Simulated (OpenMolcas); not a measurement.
Co²⁺: multiconfigurational calculation

- system: Co²⁺, among 6 point charges of −1.5 e at 1.66 Å, trigonal antiprism (D3d), axial distortion 0.89, whose field is part of the energies.
- method: state-averaged CASSCF, active space 7 electrons in the shell 3d, basis ANO-RCC-VDZP, DKH2 scalar Hamiltonian, spin-orbit coupling by RASSI with atomic mean-field integrals (OpenMolcas)

## Input file
```
&GATEWAY
Coord
1

Co 0.0 0.0 0.0
Basis=ANO-RCC-VDZP
Group=XYZ
NoMove
AngMom=0.0 0.0 0.0
AMFI
XField
3 Angstrom 0
0.000000 1.247379 1.095283 -1.500000
1.080262 -0.623690 1.095283 -1.500000
1.080262 0.623690 -1.095283 -1.500000
&SEWARD
&RASSCF
FileOrb=start.orb
Symmetry=1
Spin=4
nActEl=7 0 0
Inactive=3 6
Ras2=5 0
CIRoot=10 10 1
SDav=10
CIMx=300
Iter=120 100
PrWF=0.3
OrbListing=Nothing
MaxOrb=0
SupSym
1
10 4 5 6 7 8 11 12 13 14 15
0
>>> COPY $Project.JobIph JOB001
&RASSCF
FileOrb=start.orb
Symmetry=1
Spin=2
nActEl=7 0 0
Inactive=3 6
Ras2=5 0
CIRoot=40 40 1
SDav=40
CIMx=300
Iter=120 100
PrWF=0.3
OrbListing=Nothing
MaxOrb=0
SupSym
1
10 4 5 6 7 8 11 12 13 14 15
0
>>> COPY $Project.JobIph JOB002
&RASSI
NrOfJobIphs=2 10 40
1 2 3 4 5 6 7 8 9 10
1 2 3 4 5 6 7 8 9 10 11 12 13 14 15 16 17 18 19 20 21 22 23 24 25 26 27
28 29 30 31 32 33 34 35 36 37 38 39 40
IphNames
JOB001
JOB002
EJob
SpinOrbit
DIPRint=1.0
SOCoupling=1000.0
Subsets=2
Property=9
'ANGMOM' 1 'ANGMOM' 2 'ANGMOM' 3 'MLTPL  1' 1 'MLTPL  1' 2 'MLTPL  1' 3
'AMFI' 1 'AMFI' 2 'AMFI' 3
SOProperty=3
'ANGMOM' 1 'ANGMOM' 2 'ANGMOM' 3
```

The file start.orb holds starting orbitals from an earlier step. A driver script formed the levels outside the program, from RASSI's spin-orbit matrix and the active-space energies, averaged over the components of each term or state.

Command:
```bash
OMP_NUM_THREADS=1 MOLCAS_MEM=1689 MOLCAS_PROJECT=a pymolcas a.inp > a.log  # once for each step of the input, in one work folder
```

## Log (extracts)
```
--- SEWARD ---
Basis set label: CO.ANO-RCC...5S4P2D1F.

      Electronic valence basis set:
      ------------------
      Associated Effective Charge  27.000000 au
      Associated Actual Charge     27.000000 au
      Nuclear Model: Point charge

      Shell  nPrim  nBasis  Cartesian Spherical Contaminant
         s      21       5        X
         p      15       4        X
         d      10       2                 X
         f       6       1                 X
                  Relativistic Douglas-Kroll-Hess integrals:
                    - DKH order of Hamiltonian: 2
                    - DKH order of Properties : 0
                  Atomic mean-field integrals
--- RASSCF ---
Wave function specifications:
      -----------------------------

      Number of closed shell electrons          18
      Number of electrons in active shells       7
      Max number of holes in RAS1 space          0
      Max nr of electrons in RAS3 space          0
      Number of inactive orbitals                9
      Number of active orbitals                  5
      Number of secondary orbitals              20
      Spin quantum number                      1.5
      State symmetry                             1
Orbital specifications:
      -----------------------

      Symmetry species                           1   2
                                                ag  au
      Frozen orbitals                            0   0
      Inactive orbitals                          3   6
      Active orbitals                            5   0
      RAS1 orbitals                              0   0
      RAS2 orbitals                              5   0
      RAS3 orbitals                              0   0
      Secondary orbitals                         7  13
      Deleted orbitals                           0   0
      Number of basis functions                 15  19
      Number of CSFs                            10
      Number of root(s) required                10
      Iter CI   SX   CI       RASSCF       Energy    max ROT     max BLB   max BLB  Level Ln srch  Step   QN
          iter iter root      energy       change     param      element    value   shift minimum  type update
 Nr of preliminary CI iterations:   1
      Total energies have been shifted. Add                -1000.00 au
        1   1    7    0  -396.69822657    0.00E+00  -9.40E-02    5  12 1  2.31E-01*  0.00   0.00    SX    NO
        2   1    7    0  -396.71605124   -1.78E-02* -7.65E-02    4  10 2  2.14E-01*  0.00   0.00    SX    NO
        3   1    7    0  -396.71642478   -3.74E-04* -6.93E-02    6  12 2 -1.97E-01*  0.00   0.00    SX    NO
        4   1    7    0  -396.72160792   -5.18E-03*  6.81E-02    4  10 2  1.89E-01*  0.00   0.00    SX    NO
        5   1    7    0  -396.72093627    6.72E-04* -2.15E-02    6  12 2 -1.85E-01*  0.00   0.50    LS   YES
        6   1    6    0  -396.74699082   -2.61E-02* -2.27E-02    6  12 2 -6.52E-02*  0.00   1.58    SX   YES
        7   1    6    0  -396.74842861   -1.44E-03*  1.88E-02    4  10 2  5.52E-02*  0.00   0.55    SX   YES
        8   1    6    0  -396.74908134   -6.53E-04* -1.63E-02    5  11 2 -4.65E-02*  0.00   0.54    SX   YES
        9   1    6    0  -396.74956039   -4.79E-04*  1.44E-02    4  10 2  4.09E-02*  0.00   0.53    SX   YES
       10   1    6    0  -396.74982701   -2.67E-04* -1.30E-02    4  10 2 -3.65E-02*  0.00   0.53    SX   YES
        ...
      100   1    6    0  -396.75094671    8.09E-09  -2.25E-03    4  10 2 -8.59E-03*  0.00   0.50    SX   YES
      101   1    5    0  -396.75100118   -5.45E-05* -6.46E-04    4  10 2  3.48E-03*  0.00   0.71    QN   YES
      102   1    3    0  -396.75101177   -1.06E-05*  3.79E-07    4  10 2  4.95E-06   0.00   1.00    QN   YES
      103   1    2    0  -396.75101177   -6.82E-12  -5.62E-08    4  10 2  5.30E-07   0.00   1.20    QN   YES
      Convergence after103 iterations
      104   1    2    0  -396.75101177    1.36E-12  -5.62E-08    6  13 1  3.02E-08   0.00   1.20    QN   YES
      Natural orbitals and occupation numbers for root  1
      sym 1:   1.998229   1.998229   1.000000   1.001771   1.001771
      Natural orbitals and occupation numbers for root  2
      sym 1:   1.000000   1.014579   1.985421   1.014579   1.985421
      Natural orbitals and occupation numbers for root  3
      sym 1:   1.985421   1.000000   1.985421   1.014579   1.014579
::    RASSCF root number  1 Total energy:  -1396.80831788
::    RASSCF root number  2 Total energy:  -1396.80010522
::    RASSCF root number  3 Total energy:  -1396.80010522
::    RASSCF root number  4 Total energy:  -1396.77726090
::    RASSCF root number  5 Total energy:  -1396.76684257
::    RASSCF root number  6 Total energy:  -1396.76684256
::    RASSCF root number  7 Total energy:  -1396.74297878
::    RASSCF root number  8 Total energy:  -1396.69627273
::    RASSCF root number  9 Total energy:  -1396.67569594
::    RASSCF root number 10 Total energy:  -1396.67569588
--- RASSCF ---
Wave function specifications:
      -----------------------------

      Number of closed shell electrons          18
      Number of electrons in active shells       7
      Max number of holes in RAS1 space          0
      Max nr of electrons in RAS3 space          0
      Number of inactive orbitals                9
      Number of active orbitals                  5
      Number of secondary orbitals              20
      Spin quantum number                      0.5
      State symmetry                             1
Orbital specifications:
      -----------------------

      Symmetry species                           1   2
                                                ag  au
      Frozen orbitals                            0   0
      Inactive orbitals                          3   6
      Active orbitals                            5   0
      RAS1 orbitals                              0   0
      RAS2 orbitals                              5   0
      RAS3 orbitals                              0   0
      Secondary orbitals                         7  13
      Deleted orbitals                           0   0
      Number of basis functions                 15  19
      Number of CSFs                            40
      Number of root(s) required                40
      Iter CI   SX   CI       RASSCF       Energy    max ROT     max BLB   max BLB  Level Ln srch  Step   QN
          iter iter root      energy       change     param      element    value   shift minimum  type update
 Nr of preliminary CI iterations:   1
      Total energies have been shifted. Add                -1000.00 au
        1   1    5    0  -396.63054479    0.00E+00   6.22E-03    6  13 1 -1.30E-02*  0.00   0.00    SX    NO
        2   1    6    0  -396.63066637   -1.22E-04* -5.11E-03    4  10 2 -1.90E-02*  0.00   0.00    SX    NO
        3   1    6    0  -396.63065563    1.07E-05*  5.48E-03    5  11 2  1.67E-02*  0.00   0.00    SX    NO
        4   1    6    0  -396.63063642    1.92E-05*  5.63E-03    4  10 2 -1.77E-02*  0.00   0.00    SX    NO
        5   1    6    0  -396.63062021    1.62E-05* -3.99E-03    4  10 2  1.82E-02*  0.00   0.49    SX   YES
        6   1    6    0  -396.63086747   -2.47E-04* -1.12E-03    4  10 2 -7.17E-03*  0.00   0.72    QN   YES
        7   1    4    0  -396.63091326   -4.58E-05*  1.27E-05    6  12 2 -6.25E-05   0.00   1.01    QN   YES
        8   1    3    0  -396.63091327   -5.01E-09   1.57E-07    5  11 2  1.88E-06   0.00   1.00    QN   YES
      Convergence after  8 iterations
        9   1    3    0  -396.63091327   -2.96E-12   1.57E-07    4  10 2  2.95E-07   0.00   1.00    QN   YES
      Natural orbitals and occupation numbers for root  1
      sym 1:   1.948070   1.915606   0.163980   1.016239   1.956105
      Natural orbitals and occupation numbers for root  2
      sym 1:   1.929639   1.962549   1.015259   0.164445   1.928109
      Natural orbitals and occupation numbers for root  3
      sym 1:   1.939381   1.939381   1.004138   1.004139   1.112961
::    RASSCF root number  1 Total energy:  -1396.73602479
::    RASSCF root number  2 Total energy:  -1396.73602476
::    RASSCF root number  3 Total energy:  -1396.71792368
::    RASSCF root number  4 Total energy:  -1396.71124164
::    RASSCF root number  5 Total energy:  -1396.71092996
::    RASSCF root number  6 Total energy:  -1396.71092995
::    RASSCF root number  7 Total energy:  -1396.70448885
::    RASSCF root number  8 Total energy:  -1396.70448884
::    RASSCF root number  9 Total energy:  -1396.68935216
::    RASSCF root number 10 Total energy:  -1396.68935215
::    RASSCF root number 11 Total energy:  -1396.68898501
::    RASSCF root number 12 Total energy:  -1396.67972036
::    RASSCF root number 13 Total energy:  -1396.67972036
::    RASSCF root number 14 Total energy:  -1396.67888720
::    RASSCF root number 15 Total energy:  -1396.66969372
::    RASSCF root number 16 Total energy:  -1396.66969372
::    RASSCF root number 17 Total energy:  -1396.66770245
::    RASSCF root number 18 Total energy:  -1396.66509937
::    RASSCF root number 19 Total energy:  -1396.65295687
::    RASSCF root number 20 Total energy:  -1396.65295686
::    RASSCF root number 21 Total energy:  -1396.65085157
::    RASSCF root number 22 Total energy:  -1396.64121550
::    RASSCF root number 23 Total energy:  -1396.64121550
::    RASSCF root number 24 Total energy:  -1396.63433774
::    RASSCF root number 25 Total energy:  -1396.63216429
::    RASSCF root number 26 Total energy:  -1396.63216429
::    RASSCF root number 27 Total energy:  -1396.62437159
::    RASSCF root number 28 Total energy:  -1396.62437158
::    RASSCF root number 29 Total energy:  -1396.58246389
::    RASSCF root number 30 Total energy:  -1396.58246389
--- RASSI ---
SPIN-FREE ENERGIES:
  (Shifted by EMIN (a.u.) =      -1396.8083178816)

 SF State       Relative EMIN(au)   Rel lowest level(eV)    D:o, cm**(-1)      L_eff

     1             0.0000000000        0.0000000000              0.0000         2.8
     2             0.0082126602        0.2234778701           1802.4706         3.0
     3             0.0082126643        0.2234779808           1802.4715         3.0
     4             0.0310569790        0.8451034501           6816.2190         3.0
     5             0.0414753122        1.1286007412           9102.7789         3.0
     6             0.0414753192        1.1286009306           9102.7804         3.0
     7             0.0653390975        1.7779674192          14340.2743         2.6
    11             0.0722930877        1.9671951315          15866.4988         4.0
    12             0.0722931227        1.9671960846          15866.5065         4.0
    13             0.0903942004        2.4597515019          19839.2338         4.5
    14             0.0970762388        2.6415790299          21305.7717         3.9
    15             0.0973879255        2.6500604577          21374.1791         4.1
    16             0.0973879324        2.6500606429          21374.1806         4.1
    17             0.1038290268        2.8253317514          22787.8374         4.0
    18             0.1038290461        2.8253322770          22787.8416         4.0
     8             0.1120451507        3.0489038732          24591.0681         1.9
    19             0.1189657216        3.2372222013          26109.9579         3.0
    20             0.1189657336        3.2372225258          26109.9605         3.0
    21             0.1193328671        3.2472127371          26190.5370         4.0
    22             0.1285975216        3.4993168312          28223.8937         4.7
    23             0.1285975233        3.4993168771          28223.8940         4.7
    24             0.1294306811        3.5219882562          28406.7510         3.3
     9             0.1326219422        3.6088268933          29107.1519         1.1
    10             0.1326220065        3.6088286445          29107.1660         1.1
    25             0.1386241637        3.7721556611          30424.4872         3.4
    26             0.1386241665        3.7721557379          30424.4878         3.4
    27             0.1406154307        3.8263407972          30861.5198         4.3
    28             0.1432185079        3.8971741348          31432.8292         4.7
    29             0.1553610141        4.2275885633          34097.8013         3.7
    30             0.1553610199        4.2275887199          34097.8026         3.7
    31             0.1574663129        4.2848766599          34559.8610         3.9
    32             0.1671023776        4.5470873406          36674.7327         3.3
    33             0.1671023853        4.5470875479          36674.7344         3.3
    34             0.1739801371        4.7342407089          38184.2264         2.6
    35             0.1761535875        4.7933833089          38661.2437         4.1
    36             0.1761535950        4.7933835122          38661.2453         4.1
    37             0.1839462963        5.0054337183          40371.5456         4.5
    38             0.1839463024        5.0054338830          40371.5469         4.5
    39             0.2258539903        6.1458001652          49569.2213         2.9
    40             0.2258539921        6.1458002140          49569.2217         2.9
Eigenvalues of complex Hamiltonian:
   -----------------------------------
  (Shifted by EMIN (a.u.) =      -1396.8083178816)

 SO State       Relative EMIN(au)   Rel lowest level(eV)    D:o, cm**(-1)     J-value

     1            -0.0006913152        0.0000000000              0.0000         3.0
     2            -0.0006913152        0.0000000000              0.0000         3.0
     3            -0.0005724633        0.0032341257             26.0850         2.5
     4            -0.0005724633        0.0032341257             26.0850         2.5
     5             0.0061330245        0.1856997442           1497.7694         2.6
     6             0.0061330245        0.1856997442           1497.7694         2.6
     7             0.0074474315        0.2214665801           1786.2484         2.8
     8             0.0074474315        0.2214665801           1786.2484         2.8
     9             0.0086047994        0.2529601649           2040.2613         3.0
    10             0.0086047994        0.2529601649           2040.2613         3.0
    11             0.0099406816        0.2893113716           2333.4536         2.8
    12             0.0099406816        0.2893113716           2333.4536         2.8
    13             0.0309773772        0.8617490219           6950.4746         1.6
    14             0.0309773772        0.8617490219           6950.4746         1.6
    15             0.0310835556        0.8646382818           6973.7781         2.0
    16             0.0310835556        0.8646382818           6973.7781         2.0
    17             0.0406524715        1.1250217485           9073.9123         2.9
    18             0.0406524715        1.1250217485           9073.9123         2.9
    19             0.0411364791        1.1381922667           9180.1397         3.2
    20             0.0411364791        1.1381922667           9180.1397         3.2
    21             0.0415533273        1.1495352830           9271.6273         3.3
    22             0.0415533273        1.1495352830           9271.6273         3.3
    23             0.0421810843        1.1666174210           9409.4041         3.0
    24             0.0421810843        1.1666174210           9409.4041         3.0
    25             0.0653414054        1.7968418646          14492.5070         2.1
    26             0.0653414054        1.7968418646          14492.5070         2.1
    27             0.0654471433        1.7997191395          14515.7138         2.3
    28             0.0654471433        1.7997191395          14515.7138         2.3
    29             0.0714842655        1.9639976031          15840.7090         3.6
    30             0.0714842655        1.9639976031          15840.7090         3.6
    31             0.0727549292        1.9985741235          16119.5874         3.5
    32             0.0727549292        1.9985741235          16119.5874         3.5
    33             0.0900119997        2.4681629345          19907.0766         4.2
    34             0.0900119997        2.4681629345          19907.0766         4.2
    35             0.0963736467        2.6412721687          21303.2967         3.8
    36             0.0963736467        2.6412721687          21303.2967         3.8
    37             0.0971796171        2.6632037403          21480.1868         3.9
    38             0.0971796171        2.6632037403          21480.1868         3.9
    39             0.0984069815        2.6966020283          21749.5621         3.6
    40             0.0984069815        2.6966020283          21749.5621         3.6
    41             0.1030512198        2.8229781911          22768.8546         2.4
Weights of the five most important spin-orbit-free states for each spin-orbit state.

 SO State  Total energy (au)           Spin-free states, spin, and weights
 -------------------------------------------------------------------------------------------------------
    1        -0.000691       1 1.5  0.9347    2 1.5  0.0310    3 1.5  0.0310    5 1.5  0.0008    6 1.5  0.0008
    2        -0.000691       1 1.5  0.9347    2 1.5  0.0310    3 1.5  0.0310    5 1.5  0.0008    6 1.5  0.0008
    3        -0.000572       1 1.5  0.9760    3 1.5  0.0074    2 1.5  0.0074    4 1.5  0.0064    6 1.5  0.0005
    4        -0.000572       1 1.5  0.9760    3 1.5  0.0074    2 1.5  0.0074    4 1.5  0.0064    6 1.5  0.0005
    5         0.006133       2 1.5  0.4874    3 1.5  0.4874    1 1.5  0.0197    4 1.5  0.0032    5 1.5  0.0006
    6         0.006133       2 1.5  0.4874    3 1.5  0.4874    1 1.5  0.0197    4 1.5  0.0032    5 1.5  0.0006
    7         0.007447       2 1.5  0.4747    3 1.5  0.4746    1 1.5  0.0412    4 1.5  0.0027    6 1.5  0.0026
    8         0.007447       2 1.5  0.4747    3 1.5  0.4746    1 1.5  0.0412    4 1.5  0.0027    6 1.5  0.0026
    9         0.008605       3 1.5  0.4870    2 1.5  0.4870    1 1.5  0.0137    4 1.5  0.0043    6 1.5  0.0031
   10         0.008605       3 1.5  0.4870    2 1.5  0.4870    1 1.5  0.0137    4 1.5  0.0043    6 1.5  0.0031
   11         0.009941       3 1.5  0.4962    2 1.5  0.4962    5 1.5  0.0027    6 1.5  0.0027    1 1.5  0.0006
   12         0.009941       3 1.5  0.4962    2 1.5  0.4962    5 1.5  0.0027    6 1.5  0.0027    1 1.5  0.0006
```

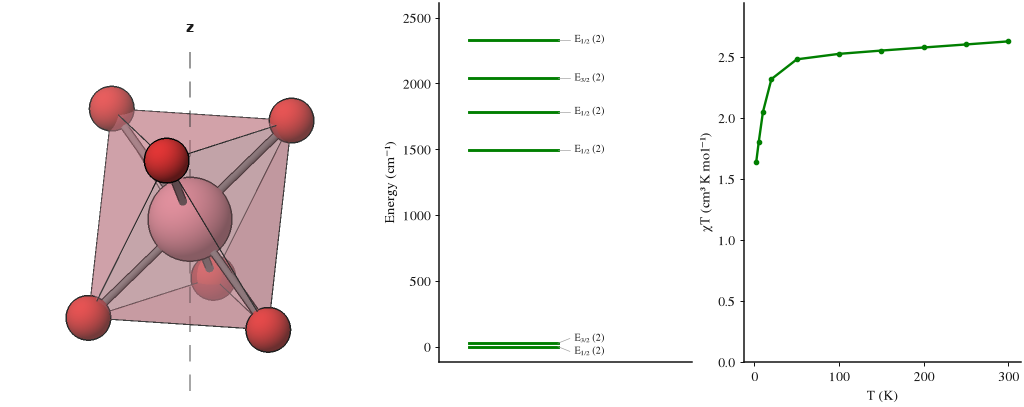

*Co²⁺ (3d⁷) among 6 point charges of −1.5 e at 1.66 Å, arranged as: trigonal antiprism (D3d), axial distortion 0.89, with its levels and susceptibility. Labels give the representation in O, Td, D4 or D3 as the site allows (double group for half-integer spin) where it could be assigned and, in brackets, the degeneracy; spin-free states, where drawn, share the zero of the spin-orbit levels. Powder susceptibility by Van Vleck's formula.*

The ground level is E₁/₂, a Kramers doublet, 100 % from states of spin multiplicity 4. Its principal g values are 2.27, 4.67 and 4.67, easy-plane. The next level lies at 26 cm⁻¹ (E₃/₂). χT is 1.63 cm³ K mol⁻¹ at 2 K and 2.63 at 300 K, an effective moment of 4.58 μB.

## Summary

| quantity | value |
| --- | --- |
| outcome | converged |
| energy of the lowest spin-free term | −1396.80832 hartree |
| energy of the lowest spin-orbit level | −1396.80901 hartree |
| largest spread among components of a term | 0.0 cm⁻¹ |
| hardware | 1 CPU thread, shared host |
| wall time | 19 s |

## Notes

Without dynamic correlation the splittings between terms come out too large, often by 20 to 50 %. To bear in mind: point charges lack covalency, field too small at true ligand charges; small active space favours high spin, ground spin may be wrong.
